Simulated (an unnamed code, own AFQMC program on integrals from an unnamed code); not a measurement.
**AlBGeH (quartet): quantum Monte Carlo beside coupled cluster at distance Al1–H4 = 1.586 Å, cc-pVDZ**

Aim: compute AlBGeH (quartet) with auxiliary-field quantum Monte Carlo on the same integrals as coupled cluster, and set the energies side by side.

Computed with the unnamed code, Gaussian basis, and an in-house AFQMC program on its integrals; all values are calculated. Level: cc-pVDZ, frozen cores.

To be run: PBE (unrestricted); r2SCAN (unrestricted); PBE0 (unrestricted); B3LYP (unrestricted); wB97M-V (unrestricted); B2PLYP (unrestricted); CCSD(T) on UHF; CCSDT(Q) on UHF; Phaseless AFQMC, CISD trial on UHF; Phaseless AFQMC, single-determinant trial on UHF; Free-projection AFQMC, CISD trial on UHF.

### 1 What is computed

The geometry derives from a PBE0/def2-TZVP stationary point (not a proven minimum). One bond is set to the value named and the two fragments are kept rigid. No spin-orbit coupling is included. The filled d shell of Ge may be among the frozen orbitals whatever the setting's name suggests.

4 atoms, charge 0, spin multiplicity 4.

Atoms are counted from 1 here; the program's logs count them from 0.

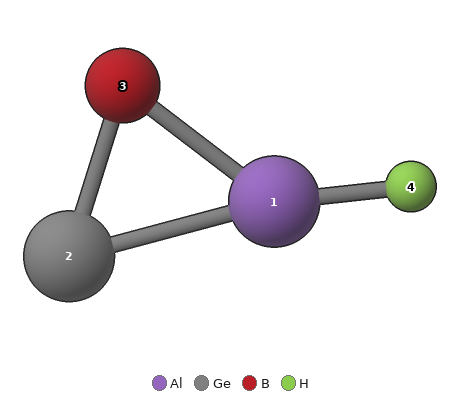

The geometry (aluminium purple, germanium grey, boron red, hydrogen green); atoms are numbered from 1 in the order of the file.

### 2 PBE (unrestricted)

The input, in.yaml:

```yaml
crystal:
  periodic: [false, false, false]
  atoms:
    - {symbol: Al, position_ang: [0.000000, 0.226364, 1.705906]}
    - {symbol: Ge, position_ang: [0.000000, 0.141710, -0.742430]}
    - {symbol: B, position_ang: [0.000000, -1.565634, 0.426603]}
    - {symbol: H, position_ang: [0.000000, 0.520464, 3.264233]}
basis:
  gaussian: {orbitals: cc-pVDZ}
magnetization: {spin_polarized: true, initial_magnetization: 3}
hamiltonian: {xc: {name: PBE}}
output: {orbitals: {seedname: orbitals}}
```

Run with:

```sh
> dft run in.yaml --threads 1 --pin off --events-out ev --progress --plain --max-ram 1382MiB
```

What it wrote:

```text
Functional definition: PBE
  name "PBE"
  cite "Perdew, Burke & Ernzerhof, Phys. Rev. Lett. 77, 3865 (1996) doi:10.1103/PhysRevLett.77.3865"
  parent pbe
  parameter kappa = 0.804
  parameter beta = 0.06672455060314922
  exchange = pbe_x(kappa = kappa, mu = beta*pi^2/3)
  correlation = pbe_c(beta = beta)
840 factors; their error is unknown
mean field evaluation 1: about -63785.3609 eV, gradient 2.1e1 eV
mean field evaluation 2: about -63764.4985 eV, gradient 4.2e1 eV
mean field evaluation 4: about -63788.9242 eV, gradient 3.6e0 eV
mean field evaluation 8: about -63789.0428 eV, gradient 6.6e-2 eV
mean field evaluation 16: about -63789.0093 eV, gradient 5.9e-5 eV
mean field evaluation 32: about -63787.5676 eV, gradient 5.0e-4 eV
mean field -63789.00932956 eV, -2344.2028551178 hartree, gradient 3.9e-5 eV, S^2 3.755488; 7 other end points of the search recorded, 0 dependent functions left out
reference -63789.00936465 eV, -2344.2028564075 hartree; 27, 24 occupied and 37, 40 virtual orbitals, 840 factors
Total energy: -63789.00936465 eV, -2344.2028564075 hartree
```

Run time: 4.1 s. Hardware: 1 thread of Intel Xeon 6975P-C (Granite Rapids), shared host.

From the report: ⟨S²⟩ of the determinant 3.755 (pure quartet: 3.75).

### 3 r2SCAN (unrestricted)

Edit in.yaml of step 2 so:

```diff
@@ -10,3 +10,2 @@
 magnetization: {spin_polarized: true, initial_magnetization: 3}
-hamiltonian: {xc: {name: PBE}}
-output: {orbitals: {seedname: orbitals}}
+hamiltonian: {xc: {name: r2SCAN}}
```

The command is unchanged.

What it wrote:

```text
Functional definition: r2SCAN
  name "r2SCAN"
  cite "Furness, Kaplan, Ning, Perdew & Sun, J. Phys. Chem. Lett. 11, 8208 (2020) doi:10.1021/acs.jpclett.0c02405"
  cite "Furness, Kaplan, Ning, Perdew & Sun, J. Phys. Chem. Lett. 11, 9248 (2020) doi:10.1021/acs.jpclett.0c03077"
  parent r2scan
  parameter k0 = 0.174
  parameter k1 = 0.065
  parameter a1 = 4.9479
  exchange = r2scan_x(k0 = k0, k1 = k1, a1 = a1)
  correlation = r2scan_c
840 factors; their error is unknown
mean field evaluation 1: about -63798.3352 eV, gradient 1.7e1 eV
mean field evaluation 2: about -63788.0625 eV, gradient 3.4e1 eV
mean field evaluation 4: about -63800.8643 eV, gradient 2.8e0 eV
mean field evaluation 8: about -63800.9367 eV, gradient 1.6e-1 eV
mean field evaluation 16: about -63800.9053 eV, gradient 8.0e-5 eV
mean field evaluation 32: about -63800.0479 eV, gradient 1.7e-5 eV
mean field -63800.90526164 eV, -2344.6400225585 hartree, gradient 1.2e-5 eV, S^2 3.765695; 7 other end points of the search recorded, 0 dependent functions left out
reference -63800.90527521 eV, -2344.6400230570 hartree; 27, 24 occupied and 37, 40 virtual orbitals, 840 factors
Total energy: -63800.90527521 eV, -2344.6400230570 hartree
```

Wall time 10 s (1 thread of Intel Xeon 6975P-C (Granite Rapids), shared host).

From the report: ⟨S²⟩ of the determinant 3.766 (pure quartet: 3.75).

### 4 PBE0 (unrestricted)

Edit in.yaml of step 3 so:

```diff
@@ -10,2 +10,3 @@
 magnetization: {spin_polarized: true, initial_magnetization: 3}
-hamiltonian: {xc: {name: r2SCAN}}
+hamiltonian: {xc: {name: PBE0}}
+output: {orbitals: {seedname: orbitals}}
```

Same command.

What it wrote:

```text
Functional definition: PBE0
  name "PBE0"
  cite "Adamo & Barone, J. Chem. Phys. 110, 6158 (1999) doi:10.1063/1.478522"
  cite "Perdew, Burke & Ernzerhof, Phys. Rev. Lett. 77, 3865 (1996) doi:10.1103/PhysRevLett.77.3865"
  parent pbe
  parameter a = 0.25
  parameter kappa = 0.804
  parameter beta = 0.06672455060314922
  exchange = (1 - a)*pbe_x(kappa = kappa, mu = beta*pi^2/3) + a*exact_x
  correlation = pbe_c(beta = beta)
686 factors; integrals over basis functions are off by at most 8.2e-4 eV
mean field evaluation 1: about -63789.3455 eV, gradient 1.4e1 eV
mean field evaluation 2: about -63787.0027 eV, gradient 2.0e1 eV
mean field evaluation 4: about -63791.1251 eV, gradient 1.3e0 eV
mean field evaluation 8: about -63791.1730 eV, gradient 5.9e-2 eV
mean field evaluation 16: about -63791.1731 eV, gradient 1.6e-4 eV
mean field -63791.17313462 eV, -2344.2823734872 hartree, gradient 9.8e-6 eV, S^2 3.759736; 1 other end points of the search recorded, 0 dependent functions left out
reference -63791.17316099 eV, -2344.2823744564 hartree; 27, 24 occupied and 37, 40 virtual orbitals, 686 factors
Total energy: -63791.17316099 eV, -2344.2823744564 hartree
```

Run time: 2.3 s. Hardware: 1 thread of Intel Xeon 6975P-C (Granite Rapids), shared host.

From the report: ⟨S²⟩ of the determinant 3.760 (pure quartet: 3.75).

### 5 B3LYP (unrestricted)

Edit in.yaml of step 4 so:

```diff
@@ -10,3 +10,2 @@
 magnetization: {spin_polarized: true, initial_magnetization: 3}
-hamiltonian: {xc: {name: PBE0}}
-output: {orbitals: {seedname: orbitals}}
+hamiltonian: {xc: {name: B3LYP}}
```

The command is unchanged.

What it wrote:

```text
Functional definition: B3LYP
  name "B3LYP"
  cite "Stephens, Devlin, Chabalowski & Frisch, J. Phys. Chem. 98, 11623 (1994) doi:10.1021/j100096a001"
  cite "Becke, Phys. Rev. A 38, 3098 (1988) doi:10.1103/PhysRevA.38.3098"
  cite "Lee, Yang & Parr, Phys. Rev. B 37, 785 (1988) doi:10.1103/PhysRevB.37.785"
  cite "Vosko, Wilk & Nusair, Can. J. Phys. 58, 1200 (1980) doi:10.1139/p80-159"
  parameter a0 = 0.2
  parameter ax = 0.72
  parameter ac = 0.81
  exchange = (1 - a0 - ax)*slater_x + ax*b88_x + a0*exact_x
  correlation = (1 - ac)*vwn_rpa_c + ac*lyp_c
686 factors; integrals over basis functions are off by at most 8.2e-4 eV
mean field evaluation 1: about -63801.7702 eV, gradient 1.6e1 eV
mean field evaluation 2: about -63797.4196 eV, gradient 2.5e1 eV
mean field evaluation 4: about -63804.0376 eV, gradient 1.7e0 eV
mean field evaluation 8: about -63804.0879 eV, gradient 1.9e-1 eV
mean field evaluation 16: about -63804.0886 eV, gradient 8.0e-5 eV
mean field -63804.08856554 eV, -2344.7570068189 hartree, gradient 4.8e-5 eV, S^2 3.756974; 1 other end points of the search recorded, 0 dependent functions left out
reference -63804.08877657 eV, -2344.7570145741 hartree; 27, 24 occupied and 37, 40 virtual orbitals, 686 factors
Total energy: -63804.08877657 eV, -2344.7570145741 hartree
```

Wall time 2.2 s (1 thread of Intel Xeon 6975P-C (Granite Rapids), shared host).

From the report: ⟨S²⟩ of the determinant 3.757 (pure quartet: 3.75).

### 6 wB97M-V (unrestricted)

Edit in.yaml of step 5 so:

```diff
@@ -10,2 +10,3 @@
 magnetization: {spin_polarized: true, initial_magnetization: 3}
-hamiltonian: {xc: {name: B3LYP}}
+hamiltonian: {xc: {name: wB97M-V}}
+output: {orbitals: {seedname: orbitals}}
```

Same command.

What it wrote:

```text
Functional definition: wB97M-V
  name "wB97M-V"
  cite "Mardirossian & Head-Gordon, J. Chem. Phys. 144, 214110 (2016) doi:10.1063/1.4952647"
  cite "Becke, J. Chem. Phys. 107, 8554 (1997) doi:10.1063/1.475007"
  cite "Vydrov & Van Voorhis, J. Chem. Phys. 133, 244103 (2010) doi:10.1063/1.3521275"
  # Of w^i u^j: cxij and so on, Table III.
  parameter omega = 0.3/bohr
  parameter cx = 0.15
  parameter cx01 = 1.007
  parameter cx10 = 0.259
  parameter css00 = 0.443
  parameter css04 = -1.437
  parameter css10 = -4.535
  parameter css20 = -3.390
  parameter css43 = 4.278
  parameter cos00 = 1.000
  parameter cos10 = 1.358
  parameter cos20 = 2.924
  parameter cos21 = -8.812
  parameter cos60 = -1.390
  parameter cos61 = 9.142
  parameter b = 6.0
  parameter c = 0.01
  gx(w, u) = 1 - cx + cx01*u + cx10*w
  gss(w, u) = css00 + css04*u^4 + css10*w + css20*w^2 + css43*w^4*u^3
  gos(w, u) = cos00 + cos10*w + (cos20 + cos21*u)*w^2 + (cos60 + cos61*u)*w^6
  exchange = spin_sum(e_x_unif_sr(omega)*gx(b97_w, b97_u_x)) + cx*exact_x_sr(omega) + exact_x_lr(omega)
  correlation = spin_sum(e_c_pw_mod_same_spin*gss(b97_w, b97_u_same))
      + integral(e_c_pw_mod_opposite_spin*gos(b97_w_opposite, b97_u_opposite)) + vv10(b, c)
686 factors; integrals over basis functions are off by at most 8.2e-4 eV
212 factors; integrals over basis functions are off by at most 7.7e-6 eV
mean field evaluation 1: about -63797.3574 eV, gradient 8.8e0 eV
mean field evaluation 2: about -63797.8034 eV, gradient 6.4e0 eV
mean field evaluation 4: about -63798.2046 eV, gradient 5.2e-1 eV
mean field evaluation 8: about -63798.2364 eV, gradient 1.4e-1 eV
mean field evaluation 16: about -63798.2381 eV, gradient 5.4e-4 eV
mean field -63798.23812505 eV, -2344.5420070966 hartree, gradient 4.5e-5 eV, S^2 3.757601; 1 other end points of the search recorded, 0 dependent functions left out
reference -63798.23816354 eV, -2344.5420085111 hartree; 27, 24 occupied and 37, 40 virtual orbitals, 686 factors
Total energy: -63798.23816354 eV, -2344.5420085111 hartree
```

Wall time 8.5 s (1 thread of Intel Xeon 6975P-C (Granite Rapids), shared host); peak memory 0.31 GiB.

From the report: ⟨S²⟩ of the determinant 3.758 (pure quartet: 3.75).

### 7 B2PLYP (unrestricted)

Edit in.yaml of step 6 so:

```diff
@@ -10,3 +10,3 @@
 magnetization: {spin_polarized: true, initial_magnetization: 3}
-hamiltonian: {xc: {name: wB97M-V}}
-output: {orbitals: {seedname: orbitals}}
+hamiltonian: {xc: {name: B2PLYP}}
+correlation: {electrons: outside_noble_gas}
```

Same command.

What it wrote:

```text
Functional definition: B2PLYP
  name "B2PLYP"
  cite "Grimme, J. Chem. Phys. 124, 034108 (2006) doi:10.1063/1.2148954"
  cite "Becke, Phys. Rev. A 38, 3098 (1988) doi:10.1103/PhysRevA.38.3098"
  cite "Lee, Yang & Parr, Phys. Rev. B 37, 785 (1988) doi:10.1103/PhysRevB.37.785"
  parameter a = 0.53
  parameter c = 0.27
  exchange = (1 - a)*b88_x + a*exact_x
  correlation = (1 - c)*lyp_c + c*(mp2_os + mp2_ss)
686 factors; integrals over basis functions are off by at most 8.2e-4 eV
mean field evaluation 1: about -63783.8258 eV, gradient 1.0e1 eV
mean field evaluation 2: about -63783.8575 eV, gradient 1.0e1 eV
mean field evaluation 4: about -63784.9127 eV, gradient 1.5e0 eV
mean field evaluation 8: about -63784.9725 eV, gradient 1.5e-1 eV
mean field evaluation 16: about -63784.9738 eV, gradient 1.1e-3 eV
mean field evaluation 32: about -63784.9679 eV, gradient 3.3e-1 eV
mean field -63784.97382033 eV, -2344.0545528889 hartree, gradient 6.6e-6 eV, S^2 3.765673; 2 other end points of the search recorded, 0 dependent functions left out
20 core orbitals not correlated: weight in the atoms' cores, before any rotation towards them, 0.999 or more for the frozen orbitals, at most 0.000 for the correlated occupied ones
reference -63784.97395468 eV, -2344.0545578262 hartree; 7, 4 occupied and 37, 40 virtual orbitals, 686 factors
second order -6.51664355 eV of doubles, -0.00000000 eV of singles
Total energy: -63786.73344844 eV, -2344.1192180292 hartree
```

Wall time 2.7 s (1 thread of Intel Xeon 6975P-C (Granite Rapids), shared host).

From the report: ⟨S²⟩ of the determinant 3.766 (pure quartet: 3.75).

### 8 CCSD(T) on UHF

Edit in.yaml of step 7 so:

```diff
@@ -10,3 +10,2 @@
 magnetization: {spin_polarized: true, initial_magnetization: 3}
-hamiltonian: {xc: {name: B2PLYP}}
-correlation: {electrons: outside_noble_gas}
+correlation: {method: ccsd_t, electrons: outside_noble_gas, hamiltonian_folder: ham}
```

Same command.

What it wrote:

```text
Functional definition: HF
  name "HF"
  cite "Fock, Z. Phys. 61, 126 (1930) doi:10.1007/BF01340294"
  parent pbe
  exchange = exact_x
  correlation = 0
686 factors; integrals over basis functions are off by at most 8.2e-4 eV
mean field evaluation 1: about -63738.1351 eV, gradient 7.8e0 eV
mean field evaluation 2: about -63738.1736 eV, gradient 7.8e0 eV
mean field evaluation 4: about -63739.2789 eV, gradient 2.0e0 eV
mean field evaluation 8: about -63739.4523 eV, gradient 3.0e-1 eV
mean field evaluation 16: about -63739.4616 eV, gradient 1.9e-6 eV
mean field evaluation 32: about -63739.3281 eV, gradient 9.7e-1 eV
mean field evaluation 64: about -63735.3182 eV, gradient 7.8e0 eV
mean field evaluation 96: about -63737.7971 eV, gradient 9.1e-1 eV
mean field evaluation 128: about -63737.5339 eV, gradient 2.5e-3 eV
mean field evaluation 160: about -63737.7114 eV, gradient 1.8e0 eV
mean field -63739.46160950 eV, -2342.3820099902 hartree, gradient 1.9e-6 eV, S^2 3.792678; 10 other end points of the search recorded, 0 dependent functions left out
determinant -63739.46160950 eV, -2342.3820099902 hartree, with singles and doubles -63745.31602335 eV, -2342.5971557311 hartree
determinant -63738.49722647 eV, -2342.3465695676 hartree, with singles and doubles -63744.31435139 eV, -2342.5603449654 hartree
determinant -63738.09515663 eV, -2342.3317937734 hartree, with singles and doubles -63743.80524325 eV, -2342.5416355865 hartree
determinant -63737.53388774 eV, -2342.3111675223 hartree, with singles and doubles -63743.21652690 eV, -2342.5200006595 hartree
20 core orbitals not correlated: weight in the atoms' cores, before any rotation towards them, 1.000 or more for the frozen orbitals, at most 0.000 for the correlated occupied ones
reference -63739.46160950 eV, -2342.3820099902 hartree; 7, 4 occupied and 37, 40 virtual orbitals, 686 factors
second order -4.85624350 eV of doubles, -0.00000000 eV of singles
cycle   1  -5.85491396 eV  change   -5.0e-4 eV  update   2.0e-3
cycle   2  -5.85576949 eV  change   -8.6e-4 eV  update   1.5e-3
cycle   3  -5.85564632 eV  change    1.2e-4 eV  update   6.4e-4
cycle   4  -5.85578543 eV  change   -1.4e-4 eV  update   3.4e-4
cycle   5  -5.85625790 eV  change   -4.7e-4 eV  update   1.3e-4
cycle   6  -5.85641264 eV  change   -1.5e-4 eV  update   7.3e-5
cycle   7  -5.85633251 eV  change    8.0e-5 eV  update   4.1e-5
cycle   8  -5.85631798 eV  change    1.5e-5 eV  update   1.4e-5
cycle   9  -5.85631699 eV  change    9.8e-7 eV  update   6.6e-6
perturbative correction -0.31283129 eV, -0.0114963379 hartree
Total energy: -63745.63075778 eV, -2342.6087220081 hartree
```

Run time: 7 s. Hardware: 1 thread of Intel Xeon 6975P-C (Granite Rapids), shared host.

From the report: ⟨S²⟩ of the determinant 3.793 (pure quartet: 3.75); correlation -6.1691 eV; T1 0.031; largest double amplitude 0.07.

This run also writes the integrals to the folder ham.

### 9 CCSDT(Q) on UHF

Edit in.yaml of step 8 so:

```diff
@@ -10,2 +10,2 @@
 magnetization: {spin_polarized: true, initial_magnetization: 3}
-correlation: {method: ccsd_t, electrons: outside_noble_gas, hamiltonian_folder: ham}
+correlation: {method: ccsdt_q, electrons: outside_noble_gas}
```

Same command.

What it wrote:

```text
Functional definition: HF
  name "HF"
  cite "Fock, Z. Phys. 61, 126 (1930) doi:10.1007/BF01340294"
  parent pbe
  exchange = exact_x
  correlation = 0
1246 factors; integrals over basis functions are off by at most 1.4e-7 eV
mean field evaluation 1: about -63738.1222 eV, gradient 7.8e0 eV
mean field evaluation 2: about -63738.1707 eV, gradient 7.9e0 eV
mean field evaluation 4: about -63739.2795 eV, gradient 2.0e0 eV
mean field evaluation 8: about -63739.4523 eV, gradient 3.0e-1 eV
mean field evaluation 16: about -63739.4617 eV, gradient 4.1e-6 eV
mean field evaluation 32: about -63739.4487 eV, gradient 4.3e-1 eV
mean field evaluation 64: about -63734.9242 eV, gradient 8.3e0 eV
mean field evaluation 96: about -63737.7954 eV, gradient 9.1e-1 eV
mean field evaluation 128: about -63737.5340 eV, gradient 2.4e-3 eV
mean field evaluation 160: about -63737.5966 eV, gradient 6.5e-1 eV
mean field -63739.46168790 eV, -2342.3820128715 hartree, gradient 4.1e-6 eV, S^2 3.792678; 10 other end points of the search recorded, 0 dependent functions left out
determinant -63739.46168790 eV, -2342.3820128715 hartree, with singles and doubles -63745.31610184 eV, -2342.5971586156 hartree
determinant -63738.49731400 eV, -2342.3465727844 hartree, with singles and doubles -63744.31443764 eV, -2342.5603481351 hartree
determinant -63738.09523200 eV, -2342.3317965434 hartree, with singles and doubles -63743.80531803 eV, -2342.5416383345 hartree
determinant -63737.53397453 eV, -2342.3111707116 hartree, with singles and doubles -63743.21660870 eV, -2342.5200036655 hartree
20 core orbitals not correlated: weight in the atoms' cores, before any rotation towards them, 1.000 or more for the frozen orbitals, at most 0.000 for the correlated occupied ones
reference -63739.46168790 eV, -2342.3820128715 hartree; 7, 4 occupied and 37, 40 virtual orbitals, 1246 factors
second order -4.85626454 eV of doubles, -0.00000000 eV of singles
cycle   1  -5.48663134 eV  change   -6.3e-1 eV  update   1.1e-1
cycle   2  -5.95632659 eV  change   -4.7e-1 eV  update   5.5e-2
cycle   3  -6.21591731 eV  change   -2.6e-1 eV  update   3.3e-2
cycle   4  -6.19728593 eV  change    1.9e-2 eV  update   1.5e-2
cycle   5  -6.21656561 eV  change   -1.9e-2 eV  update   9.1e-3
cycle   6  -6.22446735 eV  change   -7.9e-3 eV  update   4.5e-3
cycle   7  -6.22207374 eV  change    2.4e-3 eV  update   2.1e-3
cycle   8  -6.22396667 eV  change   -1.9e-3 eV  update   1.1e-3
cycle   9  -6.22466973 eV  change   -7.0e-4 eV  update   5.8e-4
cycle  10  -6.22378600 eV  change    8.8e-4 eV  update   3.5e-4
cycle  11  -6.22414645 eV  change   -3.6e-4 eV  update   2.1e-4
cycle  12  -6.22417951 eV  change   -3.3e-5 eV  update   1.1e-4
cycle  13  -6.22430342 eV  change   -1.2e-4 eV  update   5.3e-5
cycle  14  -6.22429783 eV  change    5.6e-6 eV  update   2.7e-5
cycle  15  -6.22427412 eV  change    2.4e-5 eV  update   1.5e-5
cycle  16  -6.22426545 eV  change    8.7e-6 eV  update   8.5e-6
cycle  17  -6.22426330 eV  change    2.1e-6 eV  update   5.0e-6
cycle  18  -6.22426413 eV  change   -8.2e-7 eV  update   2.9e-6
cycle  19  -6.22426585 eV  change   -1.7e-6 eV  update   1.7e-6
cycle  20  -6.22426632 eV  change   -4.7e-7 eV  update   1.0e-6
perturbative correction -0.02793810 eV, -0.0010267063 hartree
Total energy: -63745.71389232 eV, -2342.6117771462 hartree
```

It took 29 s on 1 thread of Intel Xeon 6975P-C (Granite Rapids), shared host; peak memory 0.5 GiB.

From the report: ⟨S²⟩ of the determinant 3.793 (pure quartet: 3.75); correlation -6.2522 eV; T1 0.034; largest double amplitude 0.08.

(Continued in part 2 of 2.)
